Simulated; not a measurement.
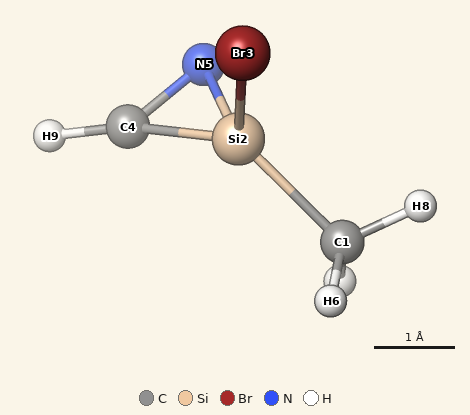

**Figure 1.** The input geometry (ball-and-stick view, seen at a tilt; atoms are numbered from 1 in the order of the input).

# Molecular dynamics of C₂H₄BrNSi (part 1 of 2)

System: C₂H₄BrNSi.
Method: RKS BLYP/def2-SVP.

The geometry comes from this level: PBE0-D4/def2-TZVP. Figures and captions count atoms from 1; the log counts them from 0 in places.

### Input file
```yaml
crystal:
  periodic: [false, false, false]
  atoms:
    - {symbol: C, position_ang: [-0.120785, -0.909372, -1.093446]}
    - {symbol: Si, position_ang: [0.420728, 0.167891, 0.305051]}
    - {symbol: Br, position_ang: [2.532382, -0.202827, 0.823116]}
    - {symbol: C, position_ang: [-0.619123, 1.081443, 1.398740]}
    - {symbol: N, position_ang: [-0.165313, 1.832506, 0.458375]}
    - {symbol: H, position_ang: [-0.041074, -1.963929, -0.823777]}
    - {symbol: H, position_ang: [-1.157561, -0.680964, -1.346946]}
    - {symbol: H, position_ang: [0.508896, -0.731881, -1.968011]}
    - {symbol: H, position_ang: [-1.269549, 1.360832, 2.229798]}
basis:
  gaussian: {orbitals: def2-SVP}
hamiltonian: {xc: {name: BLYP}}
md: {timestep: 0.5 fs, n_steps: 30, ensemble: nve, temperature: 1000, initial_velocities: maxwell_boltzmann, seed: 577}
```

Launched with:
```bash
dft run in.yaml --threads 4 --pin off --events-out ev --progress --plain --max-ram 10444MiB
```

### What the program printed
```
Functional definition: BLYP
  name "BLYP"
  cite "Becke, Phys. Rev. A 38, 3098 (1988) doi:10.1103/PhysRevA.38.3098"
  cite "Lee, Yang & Parr, Phys. Rev. B 37, 785 (1988) doi:10.1103/PhysRevB.37.785"
  parameter beta = 0.0042
  parameter a = 0.04918
  parameter b = 0.132
  parameter c = 0.2533
  parameter d = 0.349
  exchange = b88_x(beta = beta)
  correlation = lyp_c(a = a, b = b, c = c, d = d)
1261 factors; their error is unknown
mean field evaluation 1: about -81524.5564 eV, gradient 7.5e1 eV
mean field evaluation 2: about -81474.0905 eV, gradient 1.5e2 eV
mean field evaluation 4: about -81537.7647 eV, gradient 1.7e1 eV
mean field evaluation 8: about -81538.4185 eV, gradient 1.9e-1 eV
mean field evaluation 16: about -81538.3036 eV, gradient 1.6e-3 eV
mean field -81538.30358347 eV, -2996.4773880451 hartree, gradient 2.7e-5 eV, S^2 0.000000; 0 other end points of the search recorded, 0 dependent functions left out
the calculation of the forces begins
reference -81538.30391574 eV, -2996.4774002560 hartree; 36, 36 occupied and 76, 76 virtual orbitals, 1261 factors
md step     0: t =     0.00 fs  T =  1000.0 K  F+E_penalty+E_count = -81538.30358347 eV  E_kin = 0.904820 eV  conserved = -81537.39876347 eV  (30 SCF iters)
these checks for a lower state are left out or cut short: starts, cluster_reference, orbital_swaps, neighbouring_geometries, increment
1261 factors; their error is unknown
mean field -81538.28374874 eV, -2996.4766591326 hartree, gradient 2.1e-5 eV, S^2 0.000000; 0 other end points of the search recorded, 0 dependent functions left out
the calculation of the forces begins
reference -81538.28408129 eV, -2996.4766713535 hartree; 36, 36 occupied and 76, 76 virtual orbitals, 1261 factors
md step     1: t =     0.50 fs  T =   978.9 K  F+E_penalty+E_count = -81538.28374874 eV  E_kin = 0.885743 eV  conserved = -81537.39800568 eV  (31 SCF iters)
[... from here on the SCF iterations and repeated set-up lines of each step are left out, up to the last step ...]
md step     2: t =     1.00 fs  T =   923.9 K  F+E_penalty+E_count = -81538.23279006 eV  E_kin = 0.835990 eV  conserved = -81537.39680054 eV  (32 SCF iters)
md step     3: t =     1.50 fs  T =   853.3 K  F+E_penalty+E_count = -81538.16786036 eV  E_kin = 0.772100 eV  conserved = -81537.39576025 eV  (32 SCF iters)
md step     4: t =     2.00 fs  T =   783.5 K  F+E_penalty+E_count = -81538.10423627 eV  E_kin = 0.708939 eV  conserved = -81537.39529731 eV  (32 SCF iters)
md step     5: t =     2.50 fs  T =   722.6 K  F+E_penalty+E_count = -81538.04920369 eV  E_kin = 0.653808 eV  conserved = -81537.39539560 eV  (32 SCF iters)
md step     6: t =     3.00 fs  T =   670.0 K  F+E_penalty+E_count = -81538.00196457 eV  E_kin = 0.606241 eV  conserved = -81537.39572340 eV  (32 SCF iters)
md step     7: t =     3.50 fs  T =   621.3 K  F+E_penalty+E_count = -81537.95812552 eV  E_kin = 0.562179 eV  conserved = -81537.39594604 eV  (32 SCF iters)
md step     8: t =     4.00 fs  T =   573.1 K  F+E_penalty+E_count = -81537.91448221 eV  E_kin = 0.518548 eV  conserved = -81537.39593436 eV  (32 SCF iters)
md step     9: t =     4.50 fs  T =   525.3 K  F+E_penalty+E_count = -81537.87105670 eV  E_kin = 0.475300 eV  conserved = -81537.39575667 eV  (32 SCF iters)
md step    10: t =     5.00 fs  T =   480.5 K  F+E_penalty+E_count = -81537.83029338 eV  E_kin = 0.434732 eV  conserved = -81537.39556151 eV  (32 SCF iters)
md step    11: t =     5.50 fs  T =   441.6 K  F+E_penalty+E_count = -81537.79500283 eV  E_kin = 0.399533 eV  conserved = -81537.39546945 eV  (33 SCF iters)
md step    12: t =     6.00 fs  T =   410.2 K  F+E_penalty+E_count = -81537.76664078 eV  E_kin = 0.371125 eV  conserved = -81537.39551571 eV  (34 SCF iters)
md step    13: t =     6.50 fs  T =   385.9 K  F+E_penalty+E_count = -81537.74482699 eV  E_kin = 0.349193 eV  conserved = -81537.39563397 eV  (33 SCF iters)
md step    14: t =     7.00 fs  T =   367.7 K  F+E_penalty+E_count = -81537.72836306 eV  E_kin = 0.332685 eV  conserved = -81537.39567758 eV  (33 SCF iters)
md step    15: t =     7.50 fs  T =   355.7 K  F+E_penalty+E_count = -81537.71737431 eV  E_kin = 0.321877 eV  conserved = -81537.39549767 eV  (33 SCF iters)
md step    16: t =     8.00 fs  T =   353.9 K  F+E_penalty+E_count = -81537.71533667 eV  E_kin = 0.320253 eV  conserved = -81537.39508389 eV  (33 SCF iters)
md step    17: t =     8.50 fs  T =   369.4 K  F+E_penalty+E_count = -81537.72894467 eV  E_kin = 0.334265 eV  conserved = -81537.39467960 eV  (33 SCF iters)
md step    18: t =     9.00 fs  T =   408.5 K  F+E_penalty+E_count = -81537.76430747 eV  E_kin = 0.369601 eV  conserved = -81537.39470673 eV  (31 SCF iters)
md step    19: t =     9.50 fs  T =   470.1 K  F+E_penalty+E_count = -81537.82081426 eV  E_kin = 0.425377 eV  conserved = -81537.39543772 eV  (33 SCF iters)
md step    20: t =    10.00 fs  T =   542.4 K  F+E_penalty+E_count = -81537.88741154 eV  E_kin = 0.490732 eV  conserved = -81537.39667952 eV  (33 SCF iters)
md step    21: t =    10.50 fs  T =   605.4 K  F+E_penalty+E_count = -81537.94562658 eV  E_kin = 0.547795 eV  conserved = -81537.39783110 eV  (33 SCF iters)
md step    22: t =    11.00 fs  T =   641.2 K  F+E_penalty+E_count = -81537.97843705 eV  E_kin = 0.580150 eV  conserved = -81537.39828699 eV  (33 SCF iters)
md step    23: t =    11.50 fs  T =   642.5 K  F+E_penalty+E_count = -81537.97917540 eV  E_kin = 0.581340 eV  conserved = -81537.39783572 eV  (33 SCF iters)
md step    24: t =    12.00 fs  T =   616.5 K  F+E_penalty+E_count = -81537.95462598 eV  E_kin = 0.557840 eV  conserved = -81537.39678640 eV  (33 SCF iters)
md step    25: t =    12.50 fs  T =   579.9 K  F+E_penalty+E_count = -81537.92043103 eV  E_kin = 0.524662 eV  conserved = -81537.39576913 eV  (33 SCF iters)
md step    26: t =    13.00 fs  T =   548.7 K  F+E_penalty+E_count = -81537.89181759 eV  E_kin = 0.496509 eV  conserved = -81537.39530869 eV  (32 SCF iters)
md step    27: t =    13.50 fs  T =   530.9 K  F+E_penalty+E_count = -81537.87584161 eV  E_kin = 0.480359 eV  conserved = -81537.39548293 eV  (32 SCF iters)
md step    28: t =    14.00 fs  T =   524.0 K  F+E_penalty+E_count = -81537.87005583 eV  E_kin = 0.474097 eV  conserved = -81537.39595927 eV  (32 SCF iters)
md step    29: t =    14.50 fs  T =   520.4 K  F+E_penalty+E_count = -81537.86716589 eV  E_kin = 0.470831 eV  conserved = -81537.39633509 eV  (33 SCF iters)
these checks for a lower state are left out or cut short: starts, cluster_reference, orbital_swaps, neighbouring_geometries, increment
1261 factors; their error is unknown
mean field -81537.86096059 eV, -2996.4611219544 hartree, gradient 8.9e-6 eV, S^2 0.000000; 0 other end points of the search recorded, 0 dependent functions left out
the calculation of the forces begins
reference -81537.86129562 eV, -2996.4611342666 hartree; 36, 36 occupied and 76, 76 virtual orbitals, 1261 factors
1261 factors; their error is unknown
mean field evaluation 256: about -81468.3227 eV, gradient 1.5e2 eV
mean field -81537.86096059 eV, -2996.4611219544 hartree, gradient 1.8e-5 eV, S^2 0.000000; 1 other end points of the search recorded, 0 dependent functions left out
the calculation of the forces begins
reference -81537.86129562 eV, -2996.4611342666 hartree; 36, 36 occupied and 76, 76 virtual orbitals, 1261 factors
md step    30: t =    15.00 fs  T =   513.4 K  F+E_penalty+E_count = -81537.86096059 eV  E_kin = 0.464545 eV  conserved = -81537.39641607 eV  (31 SCF iters)
```

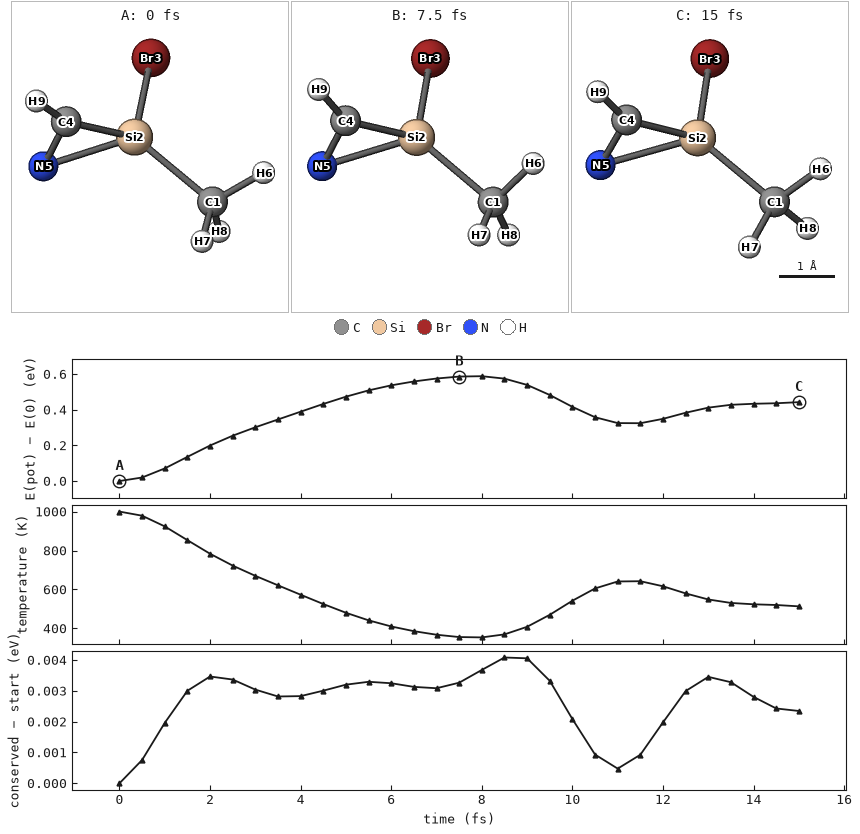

**Figure 2.** Frames of the molecular dynamics (ball-and-stick, seen at a tilt) above the curves, on which the letters mark them. The trajectory kept here has 31 frames over 15 fs. The temperature starts at 1000 K, ranges from 354 to 1000 K and averages 514 K over the second half. The potential energy ends 0.443 eV above its first value. The conserved quantity stays within 0.0041 eV. After an unweighted best fit of the last frame on the first, the root-mean-square displacement is 0.20 Å, and H8 has moved furthest (0.43 Å).

```
Total energy: -81537.86129562 eV, -2996.4611342666 hartree
Atom 0 at    -0.111409    -0.928910    -1.113060 Å, force    -1.993709    -0.117806    -1.270689 eV/Å
Atom 1 at     0.464838     0.129467     0.260377 Å, force    -1.137441     1.466175     0.401144 eV/Å
Atom 2 at     2.506967    -0.188378     0.827774 Å, force     1.844372    -0.303195     0.451292 eV/Å
Atom 3 at    -0.579566     1.064284     1.423795 Å, force     0.527434    -0.220633    -0.610559 eV/Å
Atom 4 at    -0.145578     1.878950     0.505996 Å, force     0.049527    -0.483249    -0.028263 eV/Å
Atom 5 at    -0.192124    -1.948419    -0.682486 Å, force    -0.859006    -0.013580     0.286535 eV/Å
Atom 6 at    -1.160514    -0.408138    -1.392880 Å, force     1.763269    -1.534442     0.332755 eV/Å
Atom 7 at     0.451245    -1.236587    -2.036602 Å, force     0.133239     1.153700     0.273416 eV/Å
Atom 8 at    -1.129541     1.294324     2.351967 Å, force    -0.327683     0.053030     0.164369 eV/Å
Dipole moment:    -0.195825    -0.480961    -0.095334 e Å
```

### Trajectory as extended XYZ (Å, eV, eV/Å), 31 frames, from step=0 to step=30
```
9
Properties=species:S:1:pos:R:3:forces:R:3 step=0 time_fs=0.0 energy=-81538.30358 temperature=1000.0
C    -0.1208   -0.9094   -1.0934   -0.0384   0.0570   0.0109
Si    0.4207    0.1679    0.3051    0.3163  -0.9357  -0.1977
Br    2.5324   -0.2028    0.8231    0.7275  -0.1086   0.1768
C    -0.6191    1.0814    1.3987   -0.4114  -0.2717   0.6126
N    -0.1653    1.8325    0.4584   -0.0094   1.4960  -0.6200
H    -0.0411   -1.9639   -0.8238    0.0315  -0.5380   0.1112
H    -1.1576   -0.6810   -1.3469   -0.5219   0.0884  -0.1555
H     0.5089   -0.7319   -1.9680    0.3008   0.0669  -0.4621
H    -1.2695    1.3608    2.2298   -0.3950   0.1457   0.5239
9
Properties=species:S:1:pos:R:3:forces:R:3 step=1 time_fs=0.5 energy=-81538.28375 temperature=978.9
C    -0.1151   -0.9104   -1.0947   -0.8549   0.8452  -0.3139
Si    0.4230    0.1660    0.3031    0.1892  -0.7718  -0.1177
Br    2.5310   -0.2023    0.8231    0.7885  -0.1153   0.1896
C    -0.6192    1.0821    1.4005   -0.1222  -0.4246   0.2855
N    -0.1638    1.8326    0.4592   -0.0426   1.4602  -0.5413
H    -0.0710   -1.9401   -0.7945    0.1880  -1.1959   0.1720
H    -1.1788   -0.6800   -1.3377    0.2090   0.0186  -0.0404
H     0.5086   -0.7329   -1.9782    0.2063  -0.0652  -0.3360
H    -1.2569    1.3483    2.2358   -0.5611   0.2487   0.7023
9
Properties=species:S:1:pos:R:3:forces:R:3 step=2 time_fs=1.0 energy=-81538.23279 temperature=923.9
C    -0.1096   -0.9113   -1.0961   -1.5098   1.4762  -0.6130
Si    0.4252    0.1640    0.3012    0.0614  -0.6026  -0.0408
Br    2.5296   -0.2017    0.8232    0.8492  -0.1222   0.2021
C    -0.6192    1.0827    1.4024    0.1238  -0.5393  -0.0006
N    -0.1623    1.8330    0.4598   -0.0812   1.4066  -0.4461
H    -0.1004   -1.9191   -0.7648    0.3038  -1.7165   0.2240
H    -1.1995   -0.6791   -1.3285    0.8325  -0.0273   0.0325
H     0.5089   -0.7340   -1.9891    0.0987  -0.2025  -0.1829
H    -1.2455    1.3363    2.2434   -0.6785   0.3278   0.8250
9
Properties=species:S:1:pos:R:3:forces:R:3 step=3 time_fs=1.5 energy=-81538.16786 temperature=853.3
C    -0.1045   -0.9119   -1.0976   -2.0037   1.8481  -0.8306
Si    0.4275    0.1620    0.2993   -0.0637  -0.4314   0.0317
Br    2.5282   -0.2012    0.8232    0.9092  -0.1293   0.2143
C    -0.6193    1.0832    1.4042    0.3093  -0.6125  -0.2183
N    -0.1608    1.8336    0.4605   -0.1237   1.3378  -0.3381
H    -0.1291   -1.9022   -0.7346    0.3893  -2.0054   0.2248
H    -1.2182   -0.6781   -1.3192    1.3268  -0.0486   0.0655
H     0.5093   -0.7356   -2.0005   -0.0106  -0.3371  -0.0185
H    -1.2358    1.3252    2.2531   -0.7330   0.3785   0.8692
9
Properties=species:S:1:pos:R:3:forces:R:3 step=4 time_fs=2.0 energy=-81538.10424 temperature=783.5
C    -0.0997   -0.9121   -1.0992   -2.3698   1.9144  -0.9210
Si    0.4297    0.1600    0.2974   -0.1836  -0.2615   0.0992
Br    2.5269   -0.2006    0.8232    0.9684  -0.1365   0.2264
C    -0.6193    1.0836    1.4060    0.4264  -0.6456  -0.3506
N    -0.1594    1.8344    0.4610   -0.1684   1.2563  -0.2212
H    -0.1569   -1.8902   -0.7038    0.4657  -2.0179   0.1379
H    -1.2338   -0.6774   -1.3097    1.6926  -0.0483   0.0651
H     0.5098   -0.7381   -2.0120   -0.1117  -0.4616   0.1420
H    -1.2278    1.3149    2.2648   -0.7196   0.4006   0.8223
9
Properties=species:S:1:pos:R:3:forces:R:3 step=5 time_fs=2.5 energy=-81538.04920 temperature=722.6
C    -0.0954   -0.9119   -1.1010   -2.6490   1.7015  -0.8655
Si    0.4320    0.1579    0.2955   -0.2966  -0.0958   0.1613
Br    2.5256   -0.2001    0.8233    1.0266  -0.1437   0.2384
C    -0.6192    1.0838    1.4077    0.4780  -0.6444  -0.3955
N    -0.1579    1.8354    0.4615   -0.2140   1.1646  -0.0992
H    -0.1836   -1.8829   -0.6727    0.5545  -1.7787  -0.0500
H    -1.2452   -0.6767   -1.3002    1.9411  -0.0315   0.0387
H     0.5099   -0.7416   -2.0231   -0.1972  -0.5699   0.2862
H    -1.2215    1.3056    2.2784   -0.6434   0.3979   0.6856
9
Properties=species:S:1:pos:R:3:forces:R:3 step=6 time_fs=3.0 energy=-81538.00197 temperature=670.0
C    -0.0916   -0.9114   -1.1030   -2.8698   1.2924  -0.6782
Si    0.4342    0.1558    0.2936   -0.4016   0.0628   0.2180
Br    2.5244   -0.1995    0.8233    1.0835  -0.1509   0.2505
C    -0.6190    1.0839    1.4094    0.4766  -0.6174  -0.3653
N    -0.1565    1.8367    0.4620   -0.2594   1.0646   0.0248
H    -0.2089   -1.8799   -0.6418    0.6664  -1.3676  -0.3223
H    -1.2521   -0.6761   -1.2905    2.0852  -0.0025  -0.0072
H     0.5096   -0.7465   -2.0335   -0.2625  -0.6584   0.4056
H    -1.2168    1.2973    2.2938   -0.5185   0.3771   0.4742
9
Properties=species:S:1:pos:R:3:forces:R:3 step=7 time_fs=3.5 energy=-81537.95813 temperature=621.3
C    -0.0884   -0.9107   -1.1052   -3.0410   0.7888  -0.3966
Si    0.4363    0.1538    0.2917   -0.4984   0.2126   0.2696
Br    2.5231   -0.1990    0.8234    1.1391  -0.1580   0.2627
C    -0.6187    1.0839    1.4109    0.4402  -0.5738  -0.2824
N    -0.1552    1.8381    0.4625   -0.3038   0.9579   0.1479
H    -0.2326   -1.8802   -0.6116    0.7983  -0.8832  -0.6416
H    -1.2540   -0.6755   -1.2808    2.1344   0.0356  -0.0677
H     0.5087   -0.7530   -2.0429   -0.3052  -0.7257   0.4954
H    -1.2133    1.2898    2.3102   -0.3636   0.3458   0.2127
9
Properties=species:S:1:pos:R:3:forces:R:3 step=8 time_fs=4.0 energy=-81537.91448 temperature=573.1
C    -0.0858   -0.9097   -1.1074   -3.1547   0.2764  -0.0644
Si    0.4385    0.1517    0.2899   -0.5870   0.3528   0.3165
Br    2.5219   -0.1984    0.8235    1.1932  -0.1650   0.2751
C    -0.6183    1.0838    1.4125    0.3877  -0.5220  -0.1730
N    -0.1539    1.8397    0.4631   -0.3465   0.8460   0.2680
H    -0.2545   -1.8826   -0.5829    0.9380  -0.4089  -0.9656
H    -1.2507   -0.6748   -1.2713    2.0927   0.0815  -0.1392
H     0.5071   -0.7612   -2.0512   -0.3249  -0.7718   0.5536
H    -1.2107    1.2832    2.3272   -0.1984   0.3111  -0.0711
```

Timing: the run behind this (9 atoms in its input) took 36 s of wall time on 4 threads of Arm Neoverse V1. The host was shared, so the time is rough. The program was a development build.
